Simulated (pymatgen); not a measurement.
# Ca₂CO₄: X-ray and neutron lines compared

Ca₂CO₄, orthorhombic, space group Pnma (No. 62); a = 6.261 Å, b = 4.859 Å and c = 8.488 Å. The two patterns below are simulations from the same structure, for Cu Kα₁ radiation (1.5406 Å) and neutrons of 1.5402 Å (without magnetic scattering). The axis Q = 4π sin θ/λ doesn’t depend on the wavelength, so lines of the same planes stand at the same place.

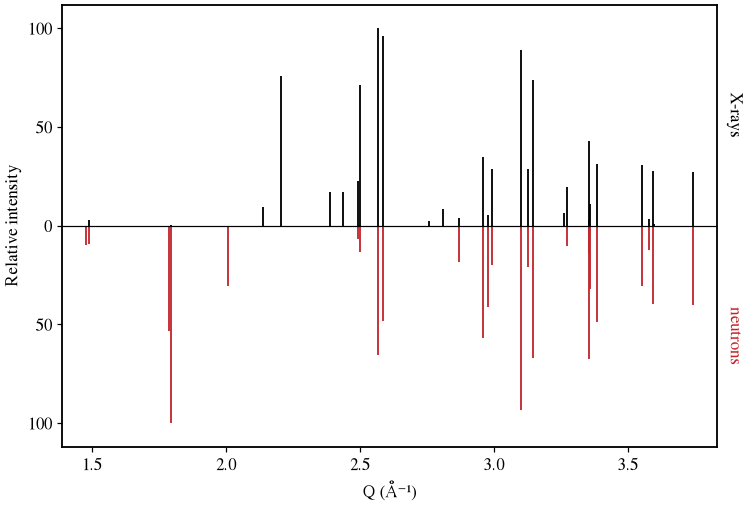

In the range that both cover, (013) (d = 2.445 Å) is the strongest line with X-rays and (111) (d = 3.498 Å) with neutrons. (111) goes from 1 % with X-rays to 100 % with neutrons. (211) goes from 71 % with X-rays to 13 % with neutrons. X-rays scatter from electrons, so Ca with 20 of them outweighs C with 6, and the atoms' scattering falls off towards high Q. Neutrons scatter from nuclei, without such a fall-off, and with scattering lengths that have nothing to do with the number of electrons: 4.7 fm for Ca, 5.8 fm for O and 6.6 fm for C. The X-ray pattern was computed with B factors of 0.8 to 1.0 Å², the neutron pattern with the atoms at rest. Both patterns are scaled to their strongest line in the range shown, and some weak lines are left out.

Measured cost of the runs behind these results (pymatgen, Ca2CO4), all on 1 thread of Arm Neoverse V2, shared host:

| run | wall time |
| --- | --- |
| X-ray powder pattern | 1.2 s |
| neutron powder pattern | 1.3 s |
